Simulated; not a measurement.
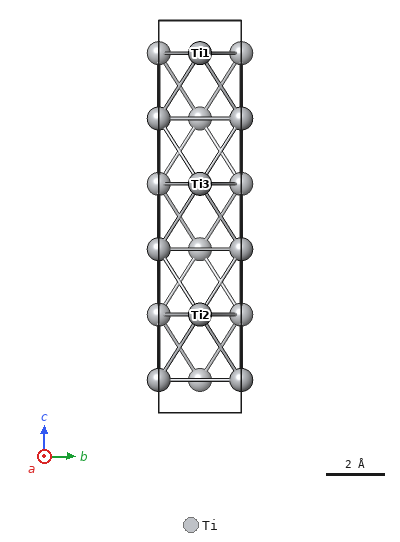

The structure (ball-and-stick view of the cell 2 times as large as that of the calculation, set on its symmetry axes, along the a axis; atoms are numbered from 1 in the order of the input).

# Ti: single-point calculation

- system: Ti (6 atoms in the cell)
- method: DFT LDA, scalar-relativistic, plane waves, PAW, PAW set soft_1, no spin polarisation

The structure derives from an entry of the Crystallography Open Database. Figures and captions count atoms from 1; the log counts them from 0 in places.

Input:
```yaml
crystal:
  lattice:
    - [-1.4318407282, -2.4800208895, 0.0]
    - [1.4318407281, -2.4800208896, 0.0]
    - [0.0, -0.4133368149, 13.604708223]
  atoms:
    - { symbol: Ti, position: [0.5902763889, 0.5902763889, 0.9166833333] }
    - { symbol: Ti, position: [0.6458319444, 0.6458319444, 0.2500166667] }
    - { symbol: Ti, position: [0.6180541667, 0.6180541667, 0.58335] }
    - { symbol: Ti, position: [0.3263875, 0.3263875, 0.08335] }
    - { symbol: Ti, position: [0.2986097222, 0.2986097222, 0.4166833333] }
    - { symbol: Ti, position: [0.2708319444, 0.2708319444, 0.7500166667] }
basis:
  ecutwfc: 520.0
kpoints:
  mp_grid: { grid: [17, 17, 4] }
hamiltonian:
  xc: lda
  pseudopotentials: { kind: paw, paw: { folder: soft_1 } }
scf:
  occupations: { method: gaussian, width: 0.15 }
output:
  forces: true
  stress: true
  eigenvalues: true
  write_density: true
  write_potential: true
  elf: true
  volumetric_format: npy
```

Machine: 4 threads of Intel Xeon (Sapphire Rapids), 32 GiB of memory available, shared host.

Run as:
```bash
dft run input.yaml --threads 4 --pin off --max-ram 8192MiB --backend cpu --events-out ev --progress --plain --runs-dir out
```

Output:
```
Warning: [file] the record states the generating functional pbe (its physics header spells it `PBE`), which answers neither for hamiltonian.xc's functional nor for the lda family's — results may be inconsistent (PPs are generated against a specific XC)
Engine: dft, x86_64-unknown-linux-gnu
Pseudopotentials: kind: paw
Pseudopotential: Ti, paw, valence charge 12, recommended cutoff 420 eV (normal), [file]
Functional definition: SPW92
  exchange = slater_x
  correlation = pw_c
Crystal: 6 atoms, lattice volume = 96.620 Å³
Basis set: ecut = 520 eV, 2627 PW (Γ)
Bands: 44, of which v1, the nominal top of the filled ones, is band 36 counted from 1 (35 counted from 0)
Symmetry: 4 space group operations
Space group: C2/m (ITA 12), of the structure as read, at distance tolerance 4.6e-5 Å
k-points: 315 of 1156
Non-local potential: Ti, projectors of the file, l = 0: 3, l = 1: 2, l = 2: 3, l = 3: 1
PAW form: soft (Blöchl's): semilocal exchange-correlation on the pseudo side does not see the compensation charge
PAW frozen core: Ti, regenerated for the run's functional, and the local potential with it (the file was generated under x = pbe(κ = 0.804, μ = 0.2195149727645171), c = pbe(β = 0.06672455060314922))
PAW one-centre angular grid: Ti, 590 points (default); XC on 64 Gauss nodes
Initial density: superposition of atomic densities (chi_scale 0.1, normalization cell)
Initial wavefunctions: pseudopotential atomic-orbital guess
Functional: x = slater, c = lda
SCF iter   1: F=—  HF=-14703.035114 eV  |F-HF|=—  |Δ(HF+E_count)|=         —  Δρ=5.97e-2  dr2=3.61e0  ethr=3.10e-3  ⟨swp⟩=5.4  Hψ=46756  notcnv=0
preconditioner: auto → Kerker (q_TF=auto, 2.598 Å⁻¹)  [metal: Δε(μ)=0.001 eV  Ē_g=2.762 eV  σ=0.150 eV  W_gap=0.00  n_scr=28 (ndim 8)  ℏωp=18.5 eV  f_vac=0.000  D(μ)=5.43/eV (n_scr^D=66)]
SCF iter   2: F=—  HF=-14702.075341 eV  |F-HF|=—  |Δ(HF+E_count)|=   9.60e-1  Δρ=2.71e-2  dr2=7.99e-1  ethr=3.10e-3  ⟨swp⟩=2.3  Hψ=22662  notcnv=0  defer=209
SCF iter   3: F=—  HF=-14701.838708 eV  |F-HF|=—  |Δ(HF+E_count)|=   2.37e-1  Δρ=4.89e-3  dr2=1.57e-2  ethr=1.11e-3  ⟨swp⟩=2.3  Hψ=20305  notcnv=0  defer=208
SCF iter   4: F=—  HF=-14701.838896 eV  |F-HF|=—  |Δ(HF+E_count)|=   1.88e-4  Δρ=8.57e-4  dr2=5.59e-4  ethr=2.18e-5  ⟨swp⟩=2.1  Hψ=19755  notcnv=0  defer=187
SCF iter   5: F=—  HF=-14701.838802 eV  |F-HF|=—  |Δ(HF+E_count)|=   9.41e-5  Δρ=1.56e-4  dr2=2.01e-5  ethr=7.77e-7  ⟨swp⟩=2.3  Hψ=17563  notcnv=0  defer=187
SCF iter   6: F=—  HF=-14701.838799 eV  |F-HF|=—  |Δ(HF+E_count)|=   2.98e-6  Δρ=4.57e-5  dr2=1.54e-6  ethr=2.79e-8  ⟨swp⟩=2.5  Hψ=26602  notcnv=0  defer=187
SCF iter   7: F=-14701.838799 eV  HF=-14701.838799 eV  |F-HF|=1.70e-8  |Δ(HF+E_count)|=   4.09e-7  Δρ=6.75e-6  dr2=3.69e-8  ethr=1.39e-10  ⟨swp⟩=8.6  Hψ=87471  notcnv=0
the search or the solves at the SCF's close seem to have found levels that the self-consistency loop had missed (the run counts 1). By its estimate they hold under 1e-12 electrons; where the run keeps them, the occupations were computed again with them
SCF 1 converged in 7 iterations: F = -14701.838799 eV  dr2 = 3.69e-8
  greatest PAW one-centre occupation: 0.998 electrons in one spin orbital (limit 2), on the Ti atom at site 4 (counted from 0), in its partial waves of l = 0
SCF converged after 7 iterations
Free energy (F): -14701.838799 eV
Harris-Foulkes:  -14701.838799 eV  (|F-HF|=1.70e-8)
Internal energy: -14701.766137 eV  (E = F + TS)
E sigma→0 (E₀):  -14701.802468 eV
Entropy (-TS):   -0.072662 eV (-12.110 meV/atom)
Fermi energy:    14.156847 eV
--- Per-component energies (eV) ---
  E_band       = -864.170438
  E_kinetic    = 1697.665203
  E_local      = -5018.302664  (includes V_loc(G=0)·N_el)
  E_nonlocal   = 391.016086
  E_hartree    = 1996.551210
  E_xc         = -693.678386
  E_vxc        = -874.047372  (∫ρ·V_xc dr)
  E_paw        = -5965.575259  (= ΣΔE_a)
  E_vpaw       = -1053.604038  (= ΣTr[D̂ρ^β])
  E_aug_tail   = -0.000165  (compensation charges beyond the density's cutoff)
  E_ewald      = -7111.397867
  E_core_change = 1.955704  (= ΣΔE_core)
  E_smearing   = -0.072662  (= −TS)
  E_closure    = -0.000000  (closes the sum)
  Σ components = -14701.838799   (vs F -14701.838799, Δ=0.00e0)
--- Forces (eV/Å), atoms counted from 1 ---
  atom   1  Ti    -0.00000000    -0.23699778    -0.10559066
  atom   2  Ti     0.00000000     0.01719980    -0.03726211
  atom   3  Ti    -0.00000000    -0.00873585     0.01723715
  atom   4  Ti     0.00000000     0.23699778     0.10559066
  atom   5  Ti     0.00000000     0.00873585    -0.01723715
  atom   6  Ti    -0.00000000    -0.01719980     0.03726211
  max |Σ_I F_I| component: 1.39e-17 eV/Å
--- Stress (GPa, compression-positive) ---
       -1.111647       0.000000       0.000000
        0.000000       0.683543       1.105682
        0.000000       1.105683      -0.101600
  P = ⅓ Tr σ = -0.1766 GPa (-1.766 kbar)
--- Band table (eV; the first three rows and the last of 315) ---
  k-point 0: bands = ["-41.9397", "-41.8916", "-41.8698", "-41.7865", "-41.7835", "-41.7066", "-18.9550", "-18.7295", "-18.7188", "-18.2682", "-18.2299", "-18.1314", "-18.1257", "-18.1004", "-18.0960", "-18.0763", "-18.0612", "-18.0304", "-18.0285", "-18.0216", "-18.0027", "-17.9937", "-17.9935", "-17.9212", "7.9325", "8.8775", "8.8931", "10.7883", "10.8121", "11.3498", "14.2609", "14.2862", "14.4530", "14.6066", "14.7776", "14.7888", "14.8196", "14.8202", "14.9909", "15.0094", "15.0158", "15.0541", "15.0849", "15.1734"]
  k-point 1: bands = ["-41.9378", "-41.9015", "-41.8554", "-41.8067", "-41.7689", "-41.7074", "-18.9395", "-18.8202", "-18.6115", "-18.3656", "-18.1515", "-18.1306", "-18.1258", "-18.1032", "-18.0958", "-18.0710", "-18.0617", "-18.0366", "-18.0298", "-18.0199", "-18.0102", "-17.9960", "-17.9914", "-17.9237", "7.9954", "8.4850", "9.3610", "10.3772", "11.0916", "11.3328", "14.1823", "14.3631", "14.5153", "14.6682", "14.7877", "14.8200", "14.8290", "14.8581", "14.9241", "14.9330", "14.9953", "15.0286", "15.1001", "15.1735"]
  k-point 2: bands = ["-41.9355", "-41.9085", "-41.8360", "-41.8267", "-41.7626", "-41.7083", "-18.8987", "-18.8883", "-18.5015", "-18.4760", "-18.1297", "-18.1258", "-18.1119", "-18.0956", "-18.0939", "-18.0664", "-18.0622", "-18.0438", "-18.0362", "-18.0292", "-18.0108", "-17.9971", "-17.9906", "-17.9261", "8.1631", "8.2026", "9.8755", "9.8759", "11.2265", "11.2891", "14.1935", "14.2791", "14.7191", "14.7959", "14.8368", "14.8372", "14.8433", "14.8693", "14.8711", "14.8803", "14.9346", "14.9445", "15.0347", "15.0509"]
  k-point 314: bands = ["-41.7748", "-41.7574", "-41.7411", "-41.7250", "-41.6978", "-41.6558", "-18.8507", "-18.8259", "-18.7872", "-18.7828", "-18.6667", "-18.6329", "-18.4596", "-18.3900", "-18.3119", "-18.2917", "-18.2797", "-18.2470", "-18.2466", "-18.2053", "-18.1786", "-18.1204", "-18.0928", "-18.0851", "11.4603", "11.4787", "11.5343", "11.5611", "11.8857", "11.8876", "12.7978", "12.8900", "13.1567", "13.2303", "13.2960", "13.4866", "14.6540", "14.7527", "14.8116", "15.3314", "15.4086", "15.4099", "15.4939", "15.5867"]
```

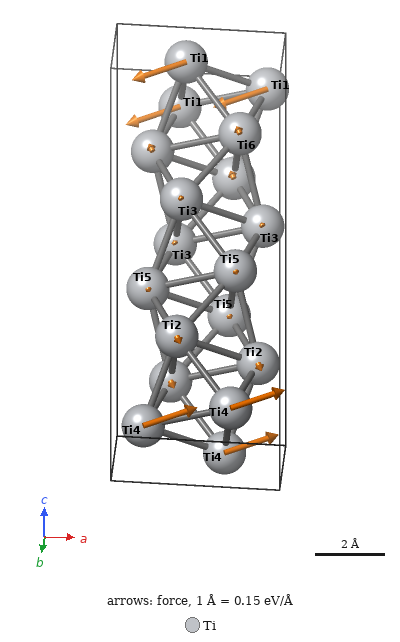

Forces on the atoms as orange arrows (ball-and-stick view of the cell 2 times as large as that of the calculation, set on its symmetry axes, seen at an oblique angle; atoms are numbered from 1 in the order of the input). The largest act on Ti1, Ti4 (0.26 eV/Å). The geometry is not a stationary point of this energy.

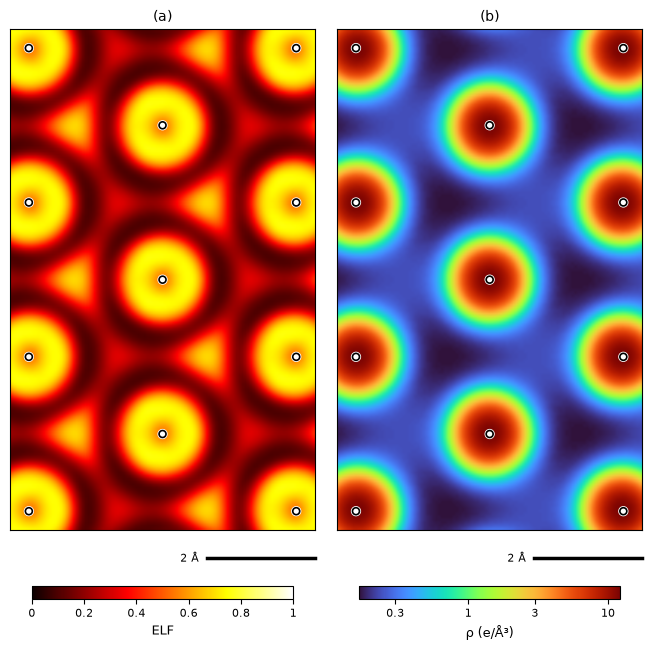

(a) electron localisation function; (b) valence charge density (pseudo) on the (001) plane of the conventional cell. Circles mark the nuclei in the plane (Ti). Ti–Ti (2.86 Å): ρ at the midpoint is about 0.2 e/Å³; the ELF is about 0.25 at the midpoint (no localised pair between them). Away from the nuclei the density in this plane falls to 0.17 e/Å³ at its lowest. The strong features right at Ti lie inside the PAW spheres (semicore, d or f shells) and say nothing about bonding. The fields are those of the smooth PAW valence density.

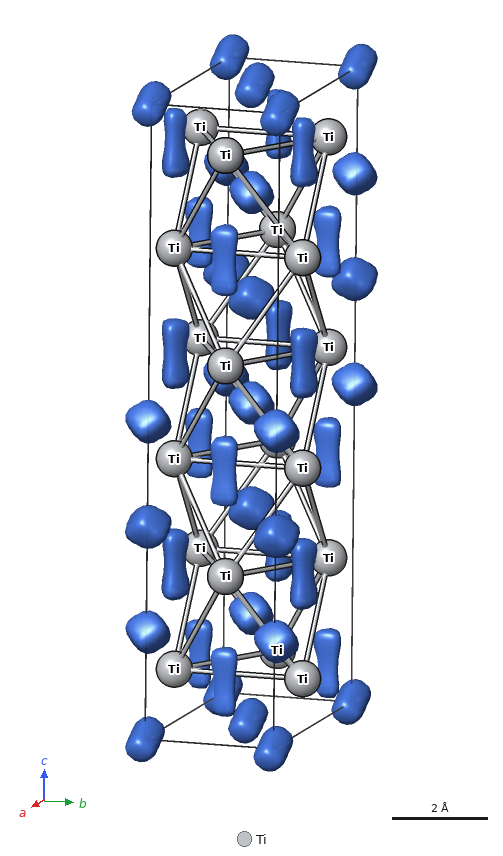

Isosurface of the ELF at 0.6 (blue), seen slightly off an axis. Only the valence region is drawn (cores and ρ < 0.01 e/Å³ removed). Sticks mark near contacts. The outline is the cell set on symmetry axes. Profiles from the grid: Ti–Ti (2.58 Å): the ELF is about 0.15 at the midpoint; no shared electron pair. Ti–Ti (2.81 Å): the ELF is about 0.20 at the midpoint; no localised pair between them.

Key numbers:

```json
{"quantity": "outcome", "value": "converged"}
{"quantity": "space group (tolerance 0.01 Å)", "value": "C2/m (12)"}
{"quantity": "electrons treated", "value": "72"}
{"quantity": "free energy", "value": "−14701.8388 eV"}
{"quantity": "Fermi energy", "value": "14.157 eV"}
{"quantity": "gap on the k-point mesh", "value": "none (metallic)"}
{"quantity": "pressure", "value": "−0.18 GPa"}
{"quantity": "largest force (length of the vector)", "value": "0.259 eV/Å"}
{"quantity": "wall time", "value": "23 s (CPU time 88 s)"}
{"quantity": "peak memory", "value": "1.4 GiB"}
```

Warnings of the run: the PAW datasets were made with another functional.
